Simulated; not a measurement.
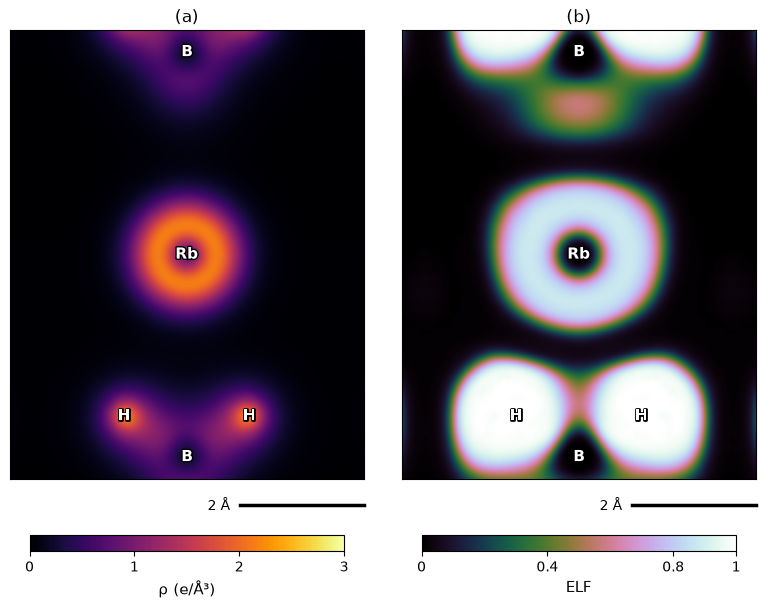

Figure 1: RbBH$_{4}$. (a) valence pseudo-density; (b) ELF on the (100) plane of the conventional cell.

Space group I-4m2; a structure from a database of computed crystals, not necessarily the ambient phase; not relaxed (largest force 0.4 eV/Å); computed pressure about 2 GPa in this cell.

All numbers below come from an electronic-structure code, DFT PBE, scalar-relativistic, plane waves, PAW.

The density is the valence pseudo-density of a PAW calculation; it isn't the true density close to the nuclei.

```cif
data_structure
_symmetry_space_group_name_H-M 'P 1'
_symmetry_Int_Tables_number 1
_cell_length_a 5.0136
_cell_length_b 5.0136
_cell_length_c 6.5429
_cell_angle_alpha 90.000
_cell_angle_beta 90.000
_cell_angle_gamma 90.000
_cell_volume 164.46
loop_
_atom_site_label
_atom_site_type_symbol
_atom_site_fract_x
_atom_site_fract_y
_atom_site_fract_z
_atom_site_occupancy
Rb1 Rb 0.00000 0.00000 0.00000 1
Rb2 Rb 0.50000 0.50000 0.50000 1
B1 B 0.00000 0.00000 0.50000 1
B2 B 0.50000 0.50000 0.00000 1
H1 H 0.20219 0.00000 0.39890 1
H2 H 0.70219 0.50000 0.89890 1
H3 H 0.00000 0.79781 0.60110 1
H4 H 0.50000 0.29781 0.10110 1
H5 H 0.00000 0.20219 0.60110 1
H6 H 0.50000 0.70219 0.10110 1
H7 H 0.29781 0.50000 0.89890 1
H8 H 0.79781 0.00000 0.39890 1
```

Question: What do the fields say about this system?

Answer:
- The section cuts through Rb, B and H sites.
- B–H (1.21 Å): the density is about 1.1 e/Å³ at the midpoint; the ELF climbs to about 1 towards the hydrogen, as it does in any bond to H; an ordinary covalent bond to hydrogen.
- Rb–H (2.80 Å): ρ is about 0.11 e/Å³ halfway; the ELF climbs to about 1 towards the hydrogen.
- The density dies away to nearly zero in the voids.
- The features right at Rb lie inside the PAW spheres, where the map follows smoothed inner orbitals and isn't to be read closely.

Question: Does the calculation give a band gap?

Answer: It is gapped, with a Kohn–Sham gap of 5.6 eV on the k-point mesh (the band edges may lie off the mesh, which would make the gap smaller).

The PBE single point behind this (6 atoms in its input) needed 7.2 s on one thread of Arm Neoverse V1, with a peak memory of 0.37 GiB. Command: `dft run input.yaml --threads 1 --pin off --max-ram 2048MiB --backend cpu --events-out ev --progress --plain --runs-dir out`. The host was shared, and the program was a development build.
